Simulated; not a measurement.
# C₁₁H₁₄Hf: molecular dynamics (part 1 of 2)

System: C₁₁H₁₄Hf.
Method: UKS BLYP/def2-SVP.

The geometry comes from this level: PBE-D4/def2-SVP. Figures and captions count atoms from 1; the log counts them from 0 in places.

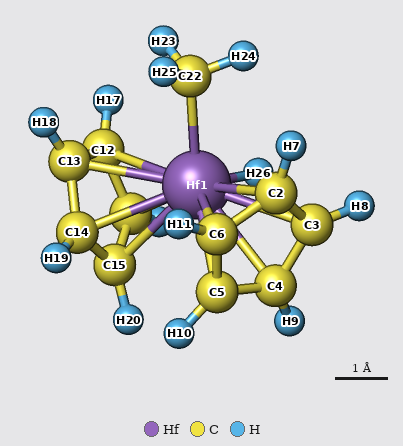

Fig. 1: The input geometry (ball-and-stick view, seen at a tilt; atoms are numbered from 1 in the order of the input). Sticks mark near contacts. Bond lengths as drawn: C–C 1.42 to 1.43 Å, C–H 1.10 to 1.11 Å, C–Hf 2.26 to 2.56 Å and H–Hf 1.86 Å.

## Input file
```yaml
crystal:
  periodic: [false, false, false]
  atoms:
    - {symbol: Hf, position_ang: [0.349735, -0.166228, 0.000907]}
    - {symbol: C, position_ang: [0.354975, 0.494499, 2.445171]}
    - {symbol: C, position_ang: [0.402241, -0.929036, 2.428593]}
    - {symbol: C, position_ang: [-0.832203, -1.403962, 1.888287]}
    - {symbol: C, position_ang: [-1.641758, -0.276139, 1.578113]}
    - {symbol: C, position_ang: [-0.903222, 0.900922, 1.903222]}
    - {symbol: H, position_ang: [1.143708, 1.162889, 2.807839]}
    - {symbol: H, position_ang: [1.236434, -1.554240, 2.766553]}
    - {symbol: H, position_ang: [-1.098926, -2.456348, 1.729421]}
    - {symbol: H, position_ang: [-2.653977, -0.305400, 1.156743]}
    - {symbol: H, position_ang: [-1.249833, 1.935777, 1.786065]}
    - {symbol: C, position_ang: [0.589692, -0.218495, -2.550826]}
    - {symbol: C, position_ang: [-0.203545, 0.918540, -2.231396]}
    - {symbol: C, position_ang: [-1.420645, 0.456010, -1.647147]}
    - {symbol: C, position_ang: [-1.380218, -0.975180, -1.626085]}
    - {symbol: C, position_ang: [-0.137222, -1.390133, -2.185865]}
    - {symbol: H, position_ang: [1.600006, -0.199331, -2.977944]}
    - {symbol: H, position_ang: [0.080276, 1.966050, -2.388269]}
    - {symbol: H, position_ang: [-2.254383, 1.086417, -1.313256]}
    - {symbol: H, position_ang: [-2.171519, -1.639446, -1.257316]}
    - {symbol: H, position_ang: [0.203744, -2.423653, -2.311503]}
    - {symbol: C, position_ang: [1.916489, 1.460820, -0.009822]}
    - {symbol: H, position_ang: [2.468674, 1.511595, -0.973090]}
    - {symbol: H, position_ang: [2.661471, 1.251093, 0.791657]}
    - {symbol: H, position_ang: [1.517828, 2.481714, 0.190867]}
    - {symbol: H, position_ang: [1.422168, -1.688747, -0.000928]}
basis:
  gaussian: {orbitals: def2-SVP}
magnetization: {spin_polarized: true, initial_magnetization: 0}
hamiltonian: {xc: {name: BLYP}}
md: {timestep: 0.5 fs, n_steps: 15, ensemble: nve, temperature: 1000, initial_velocities: maxwell_boltzmann, seed: 806}
scf: {omitted_lower_state_checks: [starts]}
```

Run as:
```bash
dft run in.yaml --threads 2 --pin off --events-out ev --progress --plain --max-ram 22528MiB --backend cuda --devices 0, --max-vram 18GiB
```

## Log
```
Functional definition: BLYP
  name "BLYP"
  cite "Becke, Phys. Rev. A 38, 3098 (1988) doi:10.1103/PhysRevA.38.3098"
  cite "Lee, Yang & Parr, Phys. Rev. B 37, 785 (1988) doi:10.1103/PhysRevB.37.785"
  parameter beta = 0.0042
  parameter a = 0.04918
  parameter b = 0.132
  parameter c = 0.2533
  parameter d = 0.349
  exchange = b88_x(beta = beta)
  correlation = lyp_c(a = a, b = b, c = c, d = d)
these checks for a lower state are left out or cut short: starts
2864 factors; their error is unknown
mean field evaluation 1: about -12896.3110 eV, gradient 7.5e1 eV
mean field evaluation 2: about -12800.3159 eV, gradient 1.5e2 eV
mean field evaluation 4: about -12925.7056 eV, gradient 1.8e1 eV
mean field evaluation 8: about -12927.4293 eV, gradient 2.3e-1 eV
mean field evaluation 16: about -12927.2317 eV, gradient 3.8e-3 eV
mean field -12927.23172568 eV, -475.0670035263 hartree, gradient 3.6e-5 eV, S^2 0.000000; 0 other end points of the search recorded, 0 dependent functions left out
the calculation of the forces begins
reference -12927.23225981 eV, -475.0670231553 hartree; 46, 46 occupied and 210, 210 virtual orbitals, 2864 factors
md step     0: t =     0.00 fs  T =  1000.0 K  F+E_penalty+E_count = -12927.23172568 eV  E_kin = 3.102240 eV  conserved = -12924.12948571 eV  (38 SCF iters)
these checks for a lower state are left out or cut short: starts, cluster_reference, orbital_swaps, neighbouring_geometries, increment
2864 factors; their error is unknown
mean field -12927.17388280 eV, -475.0648778397 hartree, gradient 1.5e-5 eV, S^2 0.000000; 0 other end points of the search recorded, 0 dependent functions left out
[... from here on the field's lines of each further geometry are left out, up to the last ...]
md step     1: t =     0.50 fs  T =   981.6 K  F+E_penalty+E_count = -12927.17388280 eV  E_kin = 3.045131 eV  conserved = -12924.12875206 eV  (37 SCF iters)
md step     2: t =     1.00 fs  T =   933.7 K  F+E_penalty+E_count = -12927.02325354 eV  E_kin = 2.896565 eV  conserved = -12924.12668816 eV  (37 SCF iters)
md step     3: t =     1.50 fs  T =   866.6 K  F+E_penalty+E_count = -12926.81228316 eV  E_kin = 2.688385 eV  conserved = -12924.12389839 eV  (37 SCF iters)
md step     4: t =     2.00 fs  T =   793.9 K  F+E_penalty+E_count = -12926.58435716 eV  E_kin = 2.462944 eV  conserved = -12924.12141316 eV  (37 SCF iters)
md step     5: t =     2.50 fs  T =   727.8 K  F+E_penalty+E_count = -12926.37804335 eV  E_kin = 2.257859 eV  conserved = -12924.12018415 eV  (37 SCF iters)
md step     6: t =     3.00 fs  T =   674.5 K  F+E_penalty+E_count = -12926.21289193 eV  E_kin = 2.092479 eV  conserved = -12924.12041336 eV  (37 SCF iters)
md step     7: t =     3.50 fs  T =   633.3 K  F+E_penalty+E_count = -12926.08619348 eV  E_kin = 1.964705 eV  conserved = -12924.12148872 eV  (37 SCF iters)
md step     8: t =     4.00 fs  T =   599.2 K  F+E_penalty+E_count = -12925.98162208 eV  E_kin = 1.859008 eV  conserved = -12924.12261408 eV  (37 SCF iters)
md step     9: t =     4.50 fs  T =   566.6 K  F+E_penalty+E_count = -12925.88107879 eV  E_kin = 1.757709 eV  conserved = -12924.12336976 eV  (37 SCF iters)
md step    10: t =     5.00 fs  T =   531.2 K  F+E_penalty+E_count = -12925.77164778 eV  E_kin = 1.647929 eV  conserved = -12924.12371906 eV  (37 SCF iters)
md step    11: t =     5.50 fs  T =   491.0 K  F+E_penalty+E_count = -12925.64698487 eV  E_kin = 1.523262 eV  conserved = -12924.12372260 eV  (37 SCF iters)
md step    12: t =     6.00 fs  T =   446.0 K  F+E_penalty+E_count = -12925.50692077 eV  E_kin = 1.383586 eV  conserved = -12924.12333456 eV  (37 SCF iters)
md step    13: t =     6.50 fs  T =   398.3 K  F+E_penalty+E_count = -12925.35819050 eV  E_kin = 1.235763 eV  conserved = -12924.12242723 eV  (37 SCF iters)
md step    14: t =     7.00 fs  T =   353.0 K  F+E_penalty+E_count = -12925.21595892 eV  E_kin = 1.094955 eV  conserved = -12924.12100349 eV  (37 SCF iters)
the calculation of the forces begins
reference -12925.10364957 eV, -474.9887981719 hartree; 46, 46 occupied and 210, 210 virtual orbitals, 2864 factors
these checks for a lower state are left out or cut short: starts
2864 factors; their error is unknown
mean field -12925.10310536 eV, -474.9887781723 hartree, gradient 2.1e-5 eV, S^2 0.000000; 0 other end points of the search recorded, 0 dependent functions left out
the calculation of the forces begins
reference -12925.10364957 eV, -474.9887981719 hartree; 46, 46 occupied and 210, 210 virtual orbitals, 2864 factors
md step    15: t =     7.50 fs  T =   317.1 K  F+E_penalty+E_count = -12925.10310536 eV  E_kin = 0.983674 eV  conserved = -12924.11943156 eV  (20 SCF iters)
```

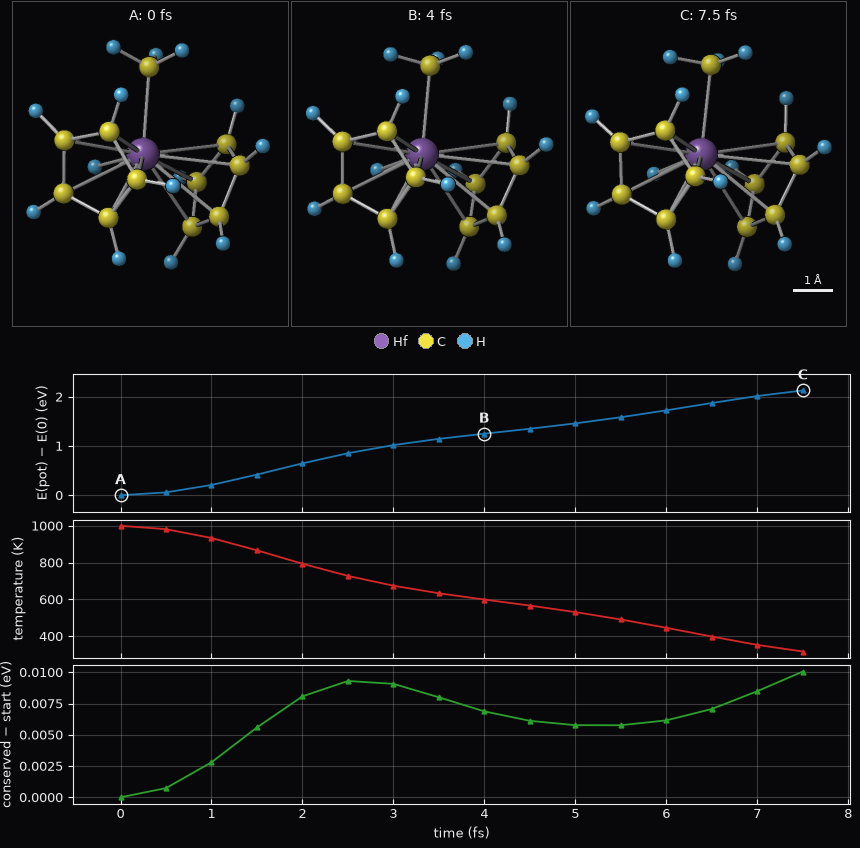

Fig. 2: Frames of the molecular dynamics (ball-and-stick, seen at a tilt) above the curves, on which the letters mark them. The trajectory kept here has 16 frames over 7.5 fs. The temperature starts at 1000 K, ranges from 317 to 1000 K and averages 463 K over the second half. The potential energy ends 2.129 eV above its first value. The conserved quantity stays within 0.01 eV. After an unweighted best fit of the last frame on the first, the root-mean-square displacement is 0.17 Å, and H19 has moved furthest (0.33 Å).

```
Total energy: -12925.10364957 eV, -474.9887981719 hartree
Atom 0 at     0.344807    -0.167157     0.006477 Å, force    -0.197636     0.507573     0.124238 eV/Å
Atom 1 at     0.347418     0.557532     2.421675 Å, force     2.526137    -1.492915     0.519562 eV/Å
Atom 2 at     0.382211    -0.982429     2.448899 Å, force     2.659043     3.653113    -0.338793 eV/Å
Atom 3 at    -0.782297    -1.466385     1.850554 Å, force    -0.949792     1.178116     1.008145 eV/Å
Atom 4 at    -1.584502    -0.274845     1.538743 Å, force    -0.489800    -0.733266     1.082631 eV/Å
Atom 5 at    -0.917584     0.941476     1.930783 Å, force     0.984111    -3.032180     0.082373 eV/Å
Atom 6 at     1.331733     1.219656     2.564474 Å, force    -2.361065    -1.287147     0.217685 eV/Å
Atom 7 at     1.419658    -1.391652     2.530503 Å, force    -0.888224    -0.583399     0.441683 eV/Å
Atom 8 at    -1.067923    -2.518793     1.996059 Å, force    -0.302987     0.087060    -0.887049 eV/Å
Atom 9 at    -2.637399    -0.328565     1.307809 Å, force    -0.585210     0.005557    -0.454083 eV/Å
Atom 10 at    -1.257444     1.921313     1.921884 Å, force    -1.044474     2.165633    -0.451135 eV/Å
Atom 11 at     0.551188    -0.261321    -2.623257 Å, force     0.901549    -0.393893     0.495167 eV/Å
Atom 12 at    -0.113649     0.874935    -2.222795 Å, force    -0.512356     2.412025     0.071762 eV/Å
Atom 13 at    -1.301612     0.467755    -1.575603 Å, force    -1.666433    -0.994028    -1.171378 eV/Å
Atom 14 at    -1.451267    -0.971949    -1.677452 Å, force     1.728505     0.434403    -0.095839 eV/Å
Atom 15 at    -0.190858    -1.384172    -2.211582 Å, force    -0.020316    -2.166960     0.035861 eV/Å
Atom 16 at     1.558196    -0.361898    -2.942580 Å, force     1.301626     0.091408    -0.698670 eV/Å
Atom 17 at     0.096948     1.969039    -2.269232 Å, force     0.348585    -0.705964    -0.419702 eV/Å
Atom 18 at    -2.148106     1.098459    -1.621180 Å, force    -1.277620     1.183291     0.859708 eV/Å
Atom 19 at    -2.279321    -1.620648    -1.402591 Å, force    -0.217640    -0.003232     0.314892 eV/Å
Atom 20 at     0.317126    -2.384612    -2.205049 Å, force    -0.939371     0.381732    -0.308634 eV/Å
Atom 21 at     1.888816     1.570766     0.026913 Å, force    -0.430054    -2.374615     0.131372 eV/Å
Atom 22 at     2.301372     1.315157    -0.978951 Å, force     0.316749     1.066529     0.384971 eV/Å
Atom 23 at     2.517412     1.214103     0.874507 Å, force     0.344113     0.205790    -0.360564 eV/Å
Atom 24 at     1.421693     2.510506     0.301653 Å, force     0.096650     0.869431    -0.484410 eV/Å
Atom 25 at     1.212051    -1.748621    -0.039567 Å, force     0.675910    -0.474063    -0.099791 eV/Å
Dipole moment:    -0.349365     0.070109    -0.003688 e Å
Checks for a lower state left out: starts
```

## Trajectory as extended XYZ (Å, eV, eV/Å), 16 frames, from step=0 to step=15
```
26
Properties=species:S:1:pos:R:3:forces:R:3 step=0 time_fs=0.0 energy=-12927.23173 temperature=1000.0
Hf    0.3497   -0.1662    0.0009    0.2721  -0.1065   0.0162
C     0.3550    0.4945    2.4452    0.1402   0.1246   0.2201
C     0.4022   -0.9290    2.4286    0.1362  -0.1328   0.2111
C    -0.8322   -1.4040    1.8883   -0.1069  -0.2421   0.1033
C    -1.6418   -0.2761    1.5781   -0.3017  -0.0234   0.0469
C    -0.9032    0.9009    1.9032   -0.1293   0.2515   0.1043
H     1.1437    1.1629    2.8078   -0.0293  -0.0181  -0.0005
H     1.2364   -1.5542    2.7666   -0.0247   0.0146  -0.0003
H    -1.0989   -2.4563    1.7294   -0.0018   0.0240   0.0114
H    -2.6540   -0.3054    1.1567    0.0284   0.0038   0.0255
H    -1.2498    1.9358    1.7861   -0.0015  -0.0265   0.0118
C     0.5897   -0.2185   -2.5508    0.1874  -0.0051  -0.2119
C    -0.2035    0.9185   -2.2314    0.0077   0.2308  -0.1785
C    -1.4206    0.4560   -1.6471   -0.2563   0.1655  -0.0628
C    -1.3802   -0.9752   -1.6261   -0.2225  -0.1920  -0.0694
C    -0.1372   -1.3901   -2.1859    0.0097  -0.2328  -0.1680
H     1.6000   -0.1993   -2.9779   -0.0294   0.0000  -0.0010
H     0.0803    1.9661   -2.3883   -0.0179  -0.0283  -0.0046
H    -2.2544    1.0864   -1.3133    0.0178  -0.0239  -0.0212
H    -2.1715   -1.6394   -1.2573    0.0151   0.0239  -0.0195
H     0.2037   -2.4237   -2.3115   -0.0140   0.0275  -0.0030
C     1.9165    1.4608   -0.0098    0.1964   0.1580  -0.0214
H     2.4687    1.5116   -0.9731    0.0150   0.0199   0.0324
H     2.6615    1.2511    0.7917    0.0105   0.0167  -0.0169
H     1.5178    2.4817    0.1909    0.0272   0.0011   0.0003
H     1.4222   -1.6887   -0.0009    0.0718  -0.0304  -0.0043
26
Properties=species:S:1:pos:R:3:forces:R:3 step=1 time_fs=0.5 energy=-12927.17388 temperature=981.6
Hf    0.3494   -0.1664    0.0013    0.1089   0.1238   0.0302
C     0.3558    0.5025    2.4441   -0.5294  -0.9691  -0.1315
C     0.3990   -0.9359    2.4298    0.2546   0.5853   0.1500
C    -0.8281   -1.4080    1.8851   -0.1706  -0.2060   0.2010
C    -1.6363   -0.2753    1.5753   -0.5866  -0.1572   0.0161
C    -0.9038    0.9014    1.9048   -0.2597   0.9303   0.0997
H     1.1386    1.1494    2.7805    0.6284   0.5726   0.3360
H     1.2534   -1.5357    2.7475    0.0316  -0.1710   0.0782
H    -1.0942   -2.4645    1.7540   -0.0435   0.0553  -0.0735
H    -2.6592   -0.3079    1.1666    0.1965   0.0206   0.0640
H    -1.2550    1.9588    1.7970    0.1745  -0.6895   0.0277
C     0.5843   -0.2208   -2.5549    0.7770  -0.0926  -0.3682
C    -0.1969    0.9144   -2.2309   -0.1291   0.2313  -0.1180
C    -1.4089    0.4557   -1.6421   -0.9767   0.4669   0.0216
C    -1.3855   -0.9745   -1.6294   -0.1455  -0.3027  -0.0503
C    -0.1402   -1.3891   -2.1877   -0.1397  -0.1119  -0.0856
H     1.6077   -0.2122   -2.9778   -0.3385   0.0233   0.1084
H     0.0752    1.9585   -2.3757    0.1026   0.2146  -0.0831
H    -2.2651    1.0980   -1.3358    0.4395  -0.3090  -0.0912
H    -2.1811   -1.6425   -1.2674    0.0854   0.1147  -0.0340
H     0.2128   -2.4115   -2.3015    0.0237  -0.2519  -0.0584
C     1.9155    1.4687   -0.0080   -0.0909   0.1196   0.1540
H     2.4536    1.4889   -0.9753    0.1066   0.1502  -0.0215
H     2.6476    1.2475    0.7998    0.0874   0.0250  -0.0281
H     1.5046    2.4876    0.2066    0.1494  -0.1336  -0.1284
H     1.3947   -1.6766   -0.0024    0.2439  -0.2390  -0.0152
26
Properties=species:S:1:pos:R:3:forces:R:3 step=2 time_fs=1.0 energy=-12927.02325 temperature=933.7
Hf    0.3492   -0.1665    0.0016   -0.0603   0.3698   0.0464
C     0.3566    0.5104    2.4431   -1.2447  -2.0165  -0.4588
C     0.3959   -0.9426    2.4311    0.4135   1.2242   0.1087
C    -0.8240   -1.4121    1.8819   -0.2465  -0.1866   0.2913
C    -1.6310   -0.2745    1.5724   -0.8523  -0.2859  -0.0023
C    -0.9044    0.9022    1.9064   -0.3491   1.4815   0.1145
H     1.1349    1.1372    2.7539    1.3255   1.1689   0.6511
H     1.2705   -1.5177    2.7286    0.0583  -0.3248   0.1390
H    -1.0896   -2.4725    1.7785   -0.0808   0.0991  -0.1573
H    -2.6640   -0.3103    1.1766    0.3488   0.0369   0.0926
H    -1.2598    1.9801    1.8080    0.3105  -1.2302   0.0224
C     0.5790   -0.2231   -2.5590    1.3211  -0.1865  -0.5049
C    -0.1903    0.9104   -2.2303   -0.2589   0.2448  -0.0617
C    -1.3974    0.4554   -1.6371   -1.6508   0.7238   0.0667
C    -1.3909   -0.9738   -1.6328   -0.0583  -0.3972  -0.0369
C    -0.1431   -1.3882   -2.1895   -0.2895  -0.0105  -0.0113
H     1.6146   -0.2251   -2.9774   -0.6058   0.0511   0.1959
H     0.0704    1.9515   -2.3633    0.2164   0.4467  -0.1561
H    -2.2748    1.1089   -1.3586    0.8161  -0.5564  -0.1199
H    -2.1904   -1.6452   -1.2776    0.1473   0.1970  -0.0426
H     0.2219   -2.4000   -2.2916    0.0613  -0.5130  -0.1069
C     1.9145    1.4766   -0.0061   -0.3463   0.0772   0.3122
H     2.4388    1.4665   -0.9776    0.1825   0.2710  -0.0564
H     2.6340    1.2439    0.8079    0.1557   0.0326  -0.0439
H     1.4917    2.4931    0.2220    0.2649  -0.2544  -0.2549
H     1.3679   -1.6651   -0.0039    0.4214  -0.4626  -0.0270
26
Properties=species:S:1:pos:R:3:forces:R:3 step=3 time_fs=1.5 energy=-12926.81228 temperature=866.6
Hf    0.3489   -0.1667    0.0020   -0.2296   0.6228   0.0641
C     0.3571    0.5178    2.4419   -1.8793  -2.9150  -0.7085
C     0.3928   -0.9491    2.4323    0.6225   1.7725   0.0882
C    -0.8200   -1.4162    1.8787   -0.3345  -0.1787   0.3738
C    -1.6259   -0.2737    1.5695   -1.0844  -0.4063  -0.0038
C    -0.9051    0.9032    1.9081   -0.4010   1.8921   0.1416
H     1.1344    1.1278    2.7289    1.9409   1.6726   0.8956
H     1.2878   -1.5004    2.7101    0.0423  -0.4403   0.1808
H    -1.0852   -2.4803    1.8026   -0.1134   0.1526  -0.2403
H    -2.6679   -0.3127    1.1868    0.4735   0.0516   0.1078
H    -1.2639    1.9985    1.8190    0.4050  -1.6387   0.0001
C     0.5740   -0.2254   -2.5633    1.7987  -0.2828  -0.6148
C    -0.1837    0.9064   -2.2298   -0.3753   0.2917  -0.0129
C    -1.3862    0.4554   -1.6321   -2.2522   0.9214   0.0717
C    -1.3962   -0.9732   -1.6361    0.0422  -0.4684  -0.0300
C    -0.1462   -1.3872   -2.1914   -0.4275   0.0457   0.0512
H     1.6200   -0.2378   -2.9765   -0.8151   0.0815   0.2561
H     0.0661    1.9455   -2.3512    0.3170   0.6424  -0.2202
H    -2.2825    1.1185   -1.3817    1.1259  -0.7519  -0.1084
H    -2.1994   -1.6475   -1.2879    0.1956   0.2660  -0.0435
H     0.2312   -2.3898   -2.2819    0.0885  -0.7289  -0.1465
C     1.9134    1.4845   -0.0041   -0.5586   0.0201   0.4420
H     2.4244    1.4448   -0.9800    0.2391   0.3825  -0.0646
H     2.6207    1.2405    0.8159    0.2135   0.0402  -0.0656
H     1.4795    2.4980    0.2367    0.3680  -0.3510  -0.3744
H     1.3421   -1.6546   -0.0055    0.5984  -0.6934  -0.0395
26
Properties=species:S:1:pos:R:3:forces:R:3 step=4 time_fs=2.0 energy=-12926.58436 temperature=793.9
Hf    0.3486   -0.1668    0.0024   -0.3912   0.8711   0.0824
C     0.3572    0.5247    2.4406   -2.2801  -3.5566  -0.8334
C     0.3899   -0.9552    2.4336    0.8830   2.2277   0.0855
C    -0.8160   -1.4204    1.8757   -0.4330  -0.1760   0.4485
C    -1.6210   -0.2730    1.5667   -1.2719  -0.5155   0.0139
C    -0.9058    0.9046    1.9097   -0.4232   2.1631   0.1728
H     1.1386    1.1225    2.7060    2.3279   1.9759   1.0265
H     1.3051   -1.4841    2.6920   -0.0228  -0.5165   0.2052
H    -1.0811   -2.4877    1.8261   -0.1415   0.2115  -0.3223
H    -2.6707   -0.3149    1.1973    0.5616   0.0640   0.1079
H    -1.2670    2.0129    1.8301    0.4604  -1.9192  -0.0346
C     0.5693   -0.2278   -2.5676    2.1958  -0.3773  -0.6932
C    -0.1772    0.9025   -2.2293   -0.4732   0.3906   0.0266
C    -1.3754    0.4555   -1.6271   -2.7657   1.0541   0.0407
C    -1.4015   -0.9727   -1.6395    0.1582  -0.5111  -0.0297
C    -0.1493   -1.3862   -2.1932   -0.5414   0.0344   0.0999
H     1.6235   -0.2504   -2.9750   -0.9569   0.1124   0.2870
H     0.0626    1.9411   -2.3397    0.3987   0.7775  -0.2733
H    -2.2875    1.1263   -1.4051    1.3582  -0.8894  -0.0623
H    -2.2079   -1.6491   -1.2983    0.2269   0.3179  -0.0359
H     0.2407   -2.3812   -2.2727    0.0947  -0.8757  -0.1762
C     1.9123    1.4924   -0.0021   -0.7206  -0.0608   0.5357
H     2.4106    1.4239   -0.9825    0.2751   0.4861  -0.0424
H     2.6080    1.2371    0.8237    0.2598   0.0483  -0.0942
H     1.4682    2.5021    0.2506    0.4539  -0.4159  -0.4826
H     1.3177   -1.6458   -0.0072    0.7672  -0.9206  -0.0526
```

Timing: the run behind this (26 atoms in its input) needed 36 s (wall time) on one NVIDIA H100 GPU, with 2 threads of AMD EPYC 7R13. The host and GPU were shared, and the program was a development build.
